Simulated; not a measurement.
# AlBH (doublet): correlated methods under varied settings at distance B1–H3 = 1.196 Å

What do other methods and options give for AlBH (doublet) at this geometry, and how long do they take?

Program: an electronic-structure code, Gaussian basis. Level of theory: the settings change from run to run. These are calculated values, not measurements.

19 further runs of the same task are left out: 4 for a mislabelled method, 12 that didn't finish, 3 set aside as unsound or not needed.

### Step 1. What is computed

The geometry derives from a PBE0/def2-TZVP stationary point (not a proven minimum). One bond is set to the value named and the two fragments are kept rigid.

3 atoms, charge 0, spin multiplicity 2.

Atoms are counted from 1 here; the program's logs count them from 0.

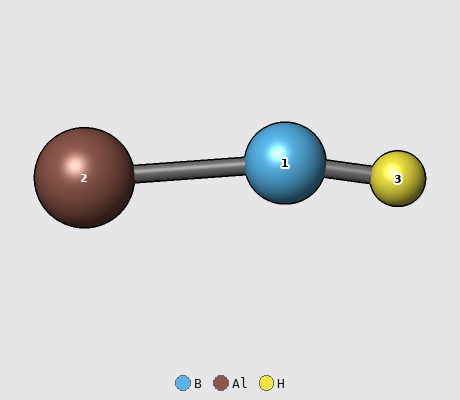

The geometry (boron blue, aluminium brown, hydrogen yellow); atoms are numbered from 1 in the order of the file.

As a file:

```
B     0.0000   -0.0920    0.3143
Al    0.0000   -0.0334   -1.8050
H     0.0000    0.1253    1.4907
```

### Step 2. CCSDT on UHF/def2-SVP

in.yaml reads:

```yaml
crystal:
  periodic: [false, false, false]
  atoms:
    - {symbol: B, position_ang: [0.000000, -0.091982, 0.314337]}
    - {symbol: Al, position_ang: [0.000000, -0.033351, -1.805038]}
    - {symbol: H, position_ang: [0.000000, 0.125333, 1.490702]}
basis:
  gaussian: {orbitals: def2-SVP, point_charges: [{charge: -1.00, position_ang: [4.561, -0.770, -0.987]}]}
magnetization: {spin_polarized: true, initial_magnetization: 1}
hamiltonian: {pseudopotentials: {relativity: none}}
correlation: {method: ccsdt, electrons: valence}
```

Run with:

```bash
$ dft run in.yaml --threads 1 --pin off --events-out ev --progress --plain --max-ram 2393MiB
```

Standard output:

```text
Functional definition: HF
  name "HF"
  cite "Fock, Z. Phys. 61, 126 (1930) doi:10.1007/BF01340294"
  parent pbe
  exchange = exact_x
  correlation = 0
592 factors; integrals over basis functions are off by at most 2.4e-7 eV
mean field evaluation 1: about -7263.9024 eV, gradient 6.7e0 eV
mean field evaluation 2: about -7263.9106 eV, gradient 6.7e0 eV
mean field evaluation 4: about -7264.6499 eV, gradient 7.5e-1 eV
mean field evaluation 8: about -7264.6816 eV, gradient 2.2e-1 eV
mean field evaluation 16: about -7264.6918 eV, gradient 5.5e-2 eV
mean field evaluation 32: about -7264.7357 eV, gradient 8.0e-3 eV
mean field evaluation 64: about -7264.6923 eV, gradient 1.3e-2 eV
mean field evaluation 96: about -7264.7327 eV, gradient 9.6e-2 eV
mean field evaluation 128: about -7263.5628 eV, gradient 4.4e0 eV
mean field evaluation 160: about -7263.7319 eV, gradient 6.7e-1 eV
mean field evaluation 192: about -7264.7326 eV, gradient 3.1e-1 eV
mean field evaluation 224: about -7262.9119 eV, gradient 1.4e-1 eV
mean field evaluation 256: about -7264.5018 eV, gradient 2.3e-1 eV
mean field evaluation 288: about -7263.6931 eV, gradient 1.4e-1 eV
mean field evaluation 320: about -7262.9913 eV, gradient 3.1e-1 eV
mean field evaluation 352: about -7264.6170 eV, gradient 1.6e-2 eV
mean field evaluation 384: about -7264.5799 eV, gradient 1.6e-2 eV
mean field evaluation 416: about -7263.4763 eV, gradient 2.4e-2 eV
mean field evaluation 448: about -7263.8837 eV, gradient 1.7e0 eV
mean field evaluation 480: about -7263.4757 eV, gradient 7.5e-2 eV
mean field evaluation 512: about -7260.2076 eV, gradient 8.4e0 eV
mean field evaluation 544: about -7264.5645 eV, gradient 1.3e-1 eV
mean field -7264.73566760 eV, -266.9741115697 hartree, gradient 4.1e-6 eV, S^2 1.122205; 19 other end points of the search recorded, 0 dependent functions left out
determinant -7264.73566760 eV, -266.9741115697 hartree, with singles and doubles -7268.22071576 eV, -267.1021847274 hartree
determinant -7264.72114754 eV, -266.9735779674 hartree, with singles and doubles -7268.22429958 eV, -267.1023164303 hartree
determinant -7264.61650885 eV, -266.9697325663 hartree, with singles and doubles -7268.04666336 eV, -267.0957884195 hartree
determinant -7264.57954454 eV, -266.9683741528 hartree, with singles and doubles -7268.04580247 eV, -267.0957567824 hartree
determinant -7264.50085770 eV, -266.9654824651 hartree, with singles and doubles -7268.10022339 eV, -267.0977567142 hartree
determinant -7263.70208712 eV, -266.9361281875 hartree, with singles and doubles -7267.24427583 eV, -267.0663012217 hartree
determinant -7263.48287984 eV, -266.9280724686 hartree, with singles and doubles -7267.11708376 eV, -267.0616269993 hartree
determinant -7262.94356971 eV, -266.9082531867 hartree, with singles and doubles -7266.44106512 eV, -267.0367837726 hartree
determinant -7262.91183026 eV, -266.9070867837 hartree, with singles and doubles -7266.79432159 eV, -267.0497657082 hartree
determinant -7264.73566760 eV, -266.9741115697 hartree, with singles and doubles -7268.25191117 eV, -267.1033311375 hartree
determinant -7264.72114754 eV, -266.9735779674 hartree, with singles and doubles -7268.25276326 eV, -267.1033624511 hartree
determinant -7264.61650885 eV, -266.9697325663 hartree, with singles and doubles -7268.08699557 eV, -267.0972706009 hartree
determinant -7264.57954454 eV, -266.9683741528 hartree, with singles and doubles -7268.08774242 eV, -267.0972980473 hartree
determinant -7264.50085770 eV, -266.9654824651 hartree, with singles and doubles -7268.10059396 eV, -267.0977703325 hartree
6 core orbitals not correlated: weight in the atoms' cores, before any rotation towards them, 1.000 or more for the frozen orbitals, at most 0.000 for the correlated occupied ones
reference -7264.72114754 eV, -266.9735779674 hartree; 4, 3 occupied and 27, 28 virtual orbitals, 592 factors
second order -2.53122957 eV of doubles, -0.00000000 eV of singles
cycle   1  -3.09177391 eV  change   -5.6e-1 eV  update   8.3e-2
cycle   2  -3.48025976 eV  change   -3.9e-1 eV  update   5.1e-2
cycle   3  -3.55885742 eV  change   -7.9e-2 eV  update   3.2e-2
cycle   4  -3.60141682 eV  change   -4.3e-2 eV  update   2.2e-2
cycle   5  -3.62417049 eV  change   -2.3e-2 eV  update   1.4e-2
cycle   6  -3.63579251 eV  change   -1.2e-2 eV  update   1.0e-2
cycle   7  -3.64543426 eV  change   -9.6e-3 eV  update   7.3e-3
cycle   8  -3.65338461 eV  change   -8.0e-3 eV  update   5.5e-3
cycle   9  -3.65585722 eV  change   -2.5e-3 eV  update   4.1e-3
cycle  10  -3.65779698 eV  change   -1.9e-3 eV  update   3.2e-3
cycle  11  -3.66034710 eV  change   -2.6e-3 eV  update   2.6e-3
cycle  12  -3.66184974 eV  change   -1.5e-3 eV  update   2.0e-3
cycle  13  -3.66275218 eV  change   -9.0e-4 eV  update   1.6e-3
cycle  14  -3.66242366 eV  change    3.3e-4 eV  update   1.3e-3
cycle  15  -3.66265098 eV  change   -2.3e-4 eV  update   9.4e-4
cycle  16  -3.66304201 eV  change   -3.9e-4 eV  update   6.8e-4
cycle  17  -3.66307748 eV  change   -3.5e-5 eV  update   4.8e-4
cycle  18  -3.66287052 eV  change    2.1e-4 eV  update   3.4e-4
cycle  19  -3.66255085 eV  change    3.2e-4 eV  update   2.2e-4
cycle  20  -3.66239324 eV  change    1.6e-4 eV  update   1.5e-4
cycle  21  -3.66238966 eV  change    3.6e-6 eV  update   1.2e-4
cycle  22  -3.66242751 eV  change   -3.8e-5 eV  update   9.8e-5
cycle  23  -3.66246571 eV  change   -3.8e-5 eV  update   8.8e-5
cycle  24  -3.66249577 eV  change   -3.0e-5 eV  update   8.2e-5
cycle  25  -3.66252246 eV  change   -2.7e-5 eV  update   7.7e-5
cycle  26  -3.66255929 eV  change   -3.7e-5 eV  update   7.2e-5
cycle  27  -3.66258743 eV  change   -2.8e-5 eV  update   6.5e-5
cycle  28  -3.66260661 eV  change   -1.9e-5 eV  update   5.7e-5
cycle  29  -3.66259498 eV  change    1.2e-5 eV  update   4.9e-5
cycle  30  -3.66257579 eV  change    1.9e-5 eV  update   3.8e-5
cycle  31  -3.66255259 eV  change    2.3e-5 eV  update   2.9e-5
cycle  32  -3.66254632 eV  change    6.3e-6 eV  update   2.0e-5
cycle  33  -3.66254670 eV  change   -3.8e-7 eV  update   1.5e-5
cycle  34  -3.66254503 eV  change    1.7e-6 eV  update   1.1e-5
cycle  35  -3.66254070 eV  change    4.3e-6 eV  update   7.7e-6
cycle  36  -3.66253559 eV  change    5.1e-6 eV  update   5.8e-6
cycle  37  -3.66253315 eV  change    2.4e-6 eV  update   4.5e-6
cycle  38  -3.66253272 eV  change    4.3e-7 eV  update   3.6e-6
cycle  39  -3.66253451 eV  change   -1.8e-6 eV  update   2.9e-6
cycle  40  -3.66253553 eV  change   -1.0e-6 eV  update   2.4e-6
cycle  41  -3.66253688 eV  change   -1.3e-6 eV  update   2.2e-6
cycle  42  -3.66253755 eV  change   -6.7e-7 eV  update   2.0e-6
cycle  43  -3.66253831 eV  change   -7.6e-7 eV  update   1.7e-6
cycle  44  -3.66253921 eV  change   -9.0e-7 eV  update   1.4e-6
cycle  45  -3.66254030 eV  change   -1.1e-6 eV  update   1.2e-6
cycle  46  -3.66254107 eV  change   -7.7e-7 eV  update   8.9e-7
cycle  47  -3.66254145 eV  change   -3.8e-7 eV  update   6.0e-7
Total energy: -7268.38368899 eV, -267.1081738830 hartree
```

It took 26 s on 1 thread of Arm Neoverse N1, shared host.

From the report: ⟨S²⟩ of the determinant 1.089 (pure doublet: 0.75); correlation -3.6625 eV; T1 0.100; largest double amplitude 0.09.

### Step 3. CCSD(T) on ROHF/aug-cc-pVDZ

in.yaml reads:

```yaml
crystal:
  periodic: [false, false, false]
  atoms:
    - {symbol: B, position_ang: [0.000000, -0.091982, 0.314337]}
    - {symbol: Al, position_ang: [0.000000, -0.033351, -1.805038]}
    - {symbol: H, position_ang: [0.000000, 0.125333, 1.490702]}
basis:
  gaussian: {orbitals: aug-cc-pVDZ}
magnetization: {spin_polarized: false, initial_magnetization: 1}
correlation: {method: ccsd_t, electrons: valence, diis_vectors: 1}
```

The command is unchanged.

Standard output:

```text
Functional definition: HF
  name "HF"
  cite "Fock, Z. Phys. 61, 126 (1930) doi:10.1007/BF01340294"
  parent pbe
  exchange = exact_x
  correlation = 0
588 factors; integrals over basis functions are off by at most 5.2e-4 eV
mean field evaluation 1: about -7266.3288 eV, gradient 9.6e0 eV
mean field evaluation 2: about -7266.3286 eV, gradient 9.6e0 eV
mean field evaluation 4: about -7267.1394 eV, gradient 1.2e0 eV
mean field evaluation 8: about -7267.1627 eV, gradient 3.7e-3 eV
mean field evaluation 16: about -7267.1646 eV, gradient 5.0e-2 eV
mean field evaluation 32: about -7267.1715 eV, gradient 2.9e-9 eV
mean field evaluation 64: about -7253.8499 eV, gradient 1.7e1 eV
mean field evaluation 96: about -7267.1628 eV, gradient 1.1e-2 eV
mean field evaluation 128: about -7259.7754 eV, gradient 1.2e1 eV
mean field evaluation 160: about -7262.6019 eV, gradient 2.3e-1 eV
mean field evaluation 192: about -7267.0572 eV, gradient 2.3e0 eV
mean field evaluation 224: about -7260.9247 eV, gradient 2.6e0 eV
mean field evaluation 256: about -7262.6221 eV, gradient 6.0e-3 eV
mean field evaluation 288: about -7262.6159 eV, gradient 1.7e-1 eV
mean field evaluation 320: about -7265.4245 eV, gradient 3.1e-2 eV
mean field evaluation 352: about -7267.1468 eV, gradient 1.1e0 eV
mean field evaluation 384: about -7265.7827 eV, gradient 2.3e0 eV
mean field evaluation 416: about -7267.1607 eV, gradient 3.6e-1 eV
mean field evaluation 448: about -7265.4070 eV, gradient 2.4e-4 eV
mean field evaluation 480: about -7263.3660 eV, gradient 6.3e-1 eV
mean field -7267.17147865 eV, -267.0636259747 hartree, gradient 7.3e-10 eV, S^2 0.750000; 13 other end points of the search recorded, 0 dependent functions left out
mean field evaluation 512: about -7267.2444 eV, gradient 4.5e-2 eV
mean field evaluation 544: about -7267.3836 eV, gradient 1.5e-3 eV
mean field evaluation 576: about -7267.3800 eV, gradient 3.9e-2 eV
mean field evaluation 608: about -7267.2454 eV, gradient 5.2e-2 eV
mean field evaluation 640: about -7267.2449 eV, gradient 9.2e-2 eV
mean field evaluation 672: about -7267.3810 eV, gradient 2.5e-2 eV
mean field evaluation 704: about -7267.3825 eV, gradient 3.6e-2 eV
mean field evaluation 736: about -7267.3823 eV, gradient 2.3e-2 eV
mean field evaluation 768: about -7267.3799 eV, gradient 4.5e-2 eV
mean field evaluation 800: about -7267.3822 eV, gradient 2.4e-1 eV
mean field evaluation 832: about -7266.9734 eV, gradient 2.1e0 eV
mean field evaluation 864: about -7267.3757 eV, gradient 5.9e-1 eV
mean field evaluation 896: about -7267.3801 eV, gradient 3.3e-1 eV
mean field evaluation 928: about -7267.1627 eV, gradient 9.4e-6 eV
determinant -7267.17147865 eV, -267.0636259747 hartree, with singles and doubles -7271.07025829 eV, -267.2069034838 hartree
determinant -7267.16270414 eV, -267.0633035172 hartree, with singles and doubles -7271.06901058 eV, -267.2068576310 hartree
determinant -7265.42450144 eV, -266.9994257464 hartree, with singles and doubles -7269.62372677 eV, -267.1537444307 hartree
determinant -7265.40697630 eV, -266.9987817092 hartree, with singles and doubles -7269.62024218 eV, -267.1536163744 hartree
determinant -7267.17147865 eV, -267.0636259747 hartree, with singles and doubles -7271.05354367 eV, -267.2062892326 hartree
determinant -7267.16270414 eV, -267.0633035172 hartree, with singles and doubles -7271.05094712 eV, -267.2061938112 hartree
unrestricted determinant -7267.38358544 eV, -267.0714207555 hartree, S^2 1.2831
6 core orbitals not correlated: weight in the atoms' cores, before any rotation towards them, 1.000 or more for the frozen orbitals, at most 0.000 for the correlated occupied ones
reference -7267.17147865 eV, -267.0636259747 hartree; 4, 3 occupied and 49, 50 virtual orbitals, 588 factors
second order -2.88348133 eV of doubles, -0.04751408 eV of singles
cycle   1  -3.88206453 eV  change    4.8e-7 eV  update   3.9e-6
perturbative correction -0.11382004 eV, -0.0041828092 hartree
Total energy: -7271.16736322 eV, -267.2104720241 hartree
```

Run time: 22 s. Hardware: 1 thread of Arm Neoverse N1, shared host.

From the report: correlation -3.9959 eV; T1 0.026; largest double amplitude 0.05.

### Step 4. CCSDT(Q)/B/6-31G

Edit in.yaml of step 3 so:

```diff
@@ -7,4 +7,6 @@
 basis:
-  gaussian: {orbitals: aug-cc-pVDZ}
+  gaussian: {orbitals: 6-31G}
 magnetization: {spin_polarized: false, initial_magnetization: 1}
-correlation: {method: ccsd_t, electrons: valence, diis_vectors: 1}
+hamiltonian: {xc: {name: r2SCAN}}
+correlation: {method: ccsdt_q_b, electrons: valence}
+scf: {lower_state_search: full}
```

Launched as before.

Standard output:

```text
Functional definition: r2SCAN
  name "r2SCAN"
  cite "Furness, Kaplan, Ning, Perdew & Sun, J. Phys. Chem. Lett. 11, 8208 (2020) doi:10.1021/acs.jpclett.0c02405"
  cite "Furness, Kaplan, Ning, Perdew & Sun, J. Phys. Chem. Lett. 11, 9248 (2020) doi:10.1021/acs.jpclett.0c03077"
  parent r2scan
  parameter k0 = 0.174
  parameter k1 = 0.065
  parameter a1 = 4.9479
  exchange = r2scan_x(k0 = k0, k1 = k1, a1 = a1)
  correlation = r2scan_c
491 factors; integrals over basis functions are off by at most 1.5e-7 eV
mean field evaluation 1: about -7282.7452 eV, gradient 8.5e0 eV
mean field evaluation 2: about -7282.7397 eV, gradient 8.6e0 eV
mean field evaluation 4: about -7283.0347 eV, gradient 1.8e0 eV
mean field evaluation 8: about -7283.0876 eV, gradient 5.1e-1 eV
mean field evaluation 16: about -7283.0984 eV, gradient 1.6e-6 eV
mean field evaluation 32: about -7283.0984 eV, gradient 1.8e-3 eV
mean field evaluation 64: about -7283.0842 eV, gradient 2.0e-6 eV
mean field evaluation 96: about -7283.0984 eV, gradient 2.5e-2 eV
mean field evaluation 128: about -7283.0842 eV, gradient 2.3e-3 eV
mean field evaluation 160: about -7283.0842 eV, gradient 1.0e-4 eV
mean field evaluation 192: about -7283.0842 eV, gradient 7.6e-5 eV
mean field evaluation 224: about -7283.0698 eV, gradient 2.0e0 eV
mean field -7283.09840621 eV, -267.6489297670 hartree, gradient 1.3e-8 eV, S^2 0.750000; 18 other end points of the search recorded, 0 dependent functions left out
mean field evaluation 256: about -7265.5699 eV, gradient 5.6e0 eV
mean field evaluation 288: about -7266.3093 eV, gradient 1.6e-2 eV
mean field evaluation 320: about -7266.1123 eV, gradient 1.5e0 eV
mean field evaluation 352: about -7266.3061 eV, gradient 3.0e-1 eV
mean field evaluation 384: about -7266.3105 eV, gradient 5.8e-3 eV
mean field evaluation 416: about -7266.2967 eV, gradient 1.8e-1 eV
mean field evaluation 448: about -7266.3086 eV, gradient 5.1e-2 eV
mean field evaluation 480: about -7266.3105 eV, gradient 1.9e-3 eV
6 core orbitals not correlated: weight in the atoms' cores, before any rotation towards them, 1.000 or more for the frozen orbitals, at most 0.000 for the correlated occupied ones
reference -7265.95738913 eV, -267.0190090077 hartree; 4, 3 occupied and 14, 15 virtual orbitals, 491 factors
second order -1.79080334 eV of doubles, -0.11461590 eV of singles
cycle   1  -2.33664780 eV  change   -4.3e-1 eV  update   7.7e-2
cycle   2  -2.62516203 eV  change   -2.9e-1 eV  update   3.8e-2
cycle   3  -2.66626488 eV  change   -4.1e-2 eV  update   1.6e-2
cycle   4  -2.67104287 eV  change   -4.8e-3 eV  update   8.5e-3
cycle   5  -2.67633363 eV  change   -5.3e-3 eV  update   4.8e-3
cycle   6  -2.67885807 eV  change   -2.5e-3 eV  update   3.3e-3
cycle   7  -2.67841811 eV  change    4.4e-4 eV  update   1.7e-3
cycle   8  -2.67920843 eV  change   -7.9e-4 eV  update   1.0e-3
cycle   9  -2.67930713 eV  change   -9.9e-5 eV  update   6.1e-4
cycle  10  -2.67898343 eV  change    3.2e-4 eV  update   3.7e-4
cycle  11  -2.67907674 eV  change   -9.3e-5 eV  update   2.5e-4
cycle  12  -2.67912510 eV  change   -4.8e-5 eV  update   1.7e-4
cycle  13  -2.67923230 eV  change   -1.1e-4 eV  update   9.7e-5
cycle  14  -2.67923401 eV  change   -1.7e-6 eV  update   6.6e-5
cycle  15  -2.67919013 eV  change    4.4e-5 eV  update   4.5e-5
cycle  16  -2.67918183 eV  change    8.3e-6 eV  update   3.6e-5
cycle  17  -2.67918235 eV  change   -5.2e-7 eV  update   3.3e-5
cycle  18  -2.67918834 eV  change   -6.0e-6 eV  update   3.1e-5
cycle  19  -2.67918680 eV  change    1.5e-6 eV  update   2.9e-5
cycle  20  -2.67917556 eV  change    1.1e-5 eV  update   2.7e-5
cycle  21  -2.67917105 eV  change    4.5e-6 eV  update   2.4e-5
cycle  22  -2.67917632 eV  change   -5.3e-6 eV  update   2.2e-5
cycle  23  -2.67918359 eV  change   -7.3e-6 eV  update   1.9e-5
cycle  24  -2.67918821 eV  change   -4.6e-6 eV  update   1.7e-5
cycle  25  -2.67918510 eV  change    3.1e-6 eV  update   1.4e-5
cycle  26  -2.67918206 eV  change    3.0e-6 eV  update   1.1e-5
cycle  27  -2.67918454 eV  change   -2.5e-6 eV  update   7.2e-6
cycle  28  -2.67918639 eV  change   -1.9e-6 eV  update   4.3e-6
cycle  29  -2.67918733 eV  change   -9.4e-7 eV  update   2.7e-6
cycle  30  -2.67918660 eV  change    7.3e-7 eV  update   1.7e-6
cycle  31  -2.67918540 eV  change    1.2e-6 eV  update   1.2e-6
cycle  32  -2.67918468 eV  change    7.2e-7 eV  update   7.1e-7
cycle  33  -2.67918422 eV  change    4.6e-7 eV  update   4.4e-7
perturbative correction -0.00388995 eV, -0.0001429530 hartree
Total energy: -7268.64046330 eV, -267.1176101648 hartree
```

Run time: 31 s. Hardware: 1 thread of Arm Neoverse N1, shared host.

From the report: correlation -2.6831 eV; T1 0.022; largest double amplitude 0.12. The orbitals are Kohn-Sham ones, so correlation energy and T1 don't compare with those on Hartree-Fock orbitals.

(Continued in part 2 of 2.)
